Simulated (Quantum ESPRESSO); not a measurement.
# Which phonons couple to the electrons of Pb

Lead (Pb, space group Fm3̄m, No. 225), a = 4.889 Å. Computed with LDA in Quantum ESPRESSO: phonons by linear response on 4 × 4 × 4 wavevectors, at the computed lattice constants.

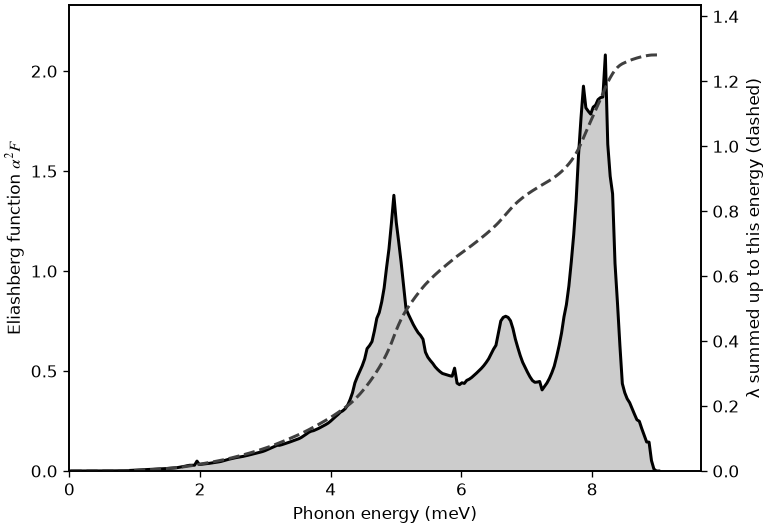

α²F counts the phonons at each energy, weighted by how strongly they scatter electrons at the Fermi level; λ is twice the integral of α²F(ω)/ω. The dashed line ends at λ = 1.28. Half of it comes from phonons under 5.8 meV, although α²F peaks at 8.2 meV: each phonon counts with one over its energy. The logarithmic mean of the phonon energies, weighted by the coupling, is 5.6 meV. With μ* = 0.1 for the Coulomb repulsion the Allen–Dynes formula turns these numbers into a superconducting transition near 6.7 K, an estimate that depends strongly on λ and μ*. The measured transition lies at 7.2 K.

Spin–orbit coupling is left out; with Pb in the crystal it can change these values noticeably.

Wall times in the study that this comes from, which may hold more runs than are used here (LDA, Pb, 1 atom, k-mesh 12×12×12, cutoff 56 Ry, q-mesh 4×4×4), on shared hosts:

| program | run | hardware | wall time |
| --- | --- | --- | --- |
| Quantum ESPRESSO's ph.x | phonons by linear response | 4 MPI ranks of Intel Xeon Platinum 8488C (Sapphire Rapids) | 16 min |
| Quantum ESPRESSO's matdyn.x | phonon density of states, Eliashberg function | 1 thread of Intel Xeon Platinum 8488C (Sapphire Rapids) | 7.1 s |

Each time is that of one step. Some steps read the files of earlier runs, which need not all be listed here.

[This study's Quantum ESPRESSO runs used version 7.5.]
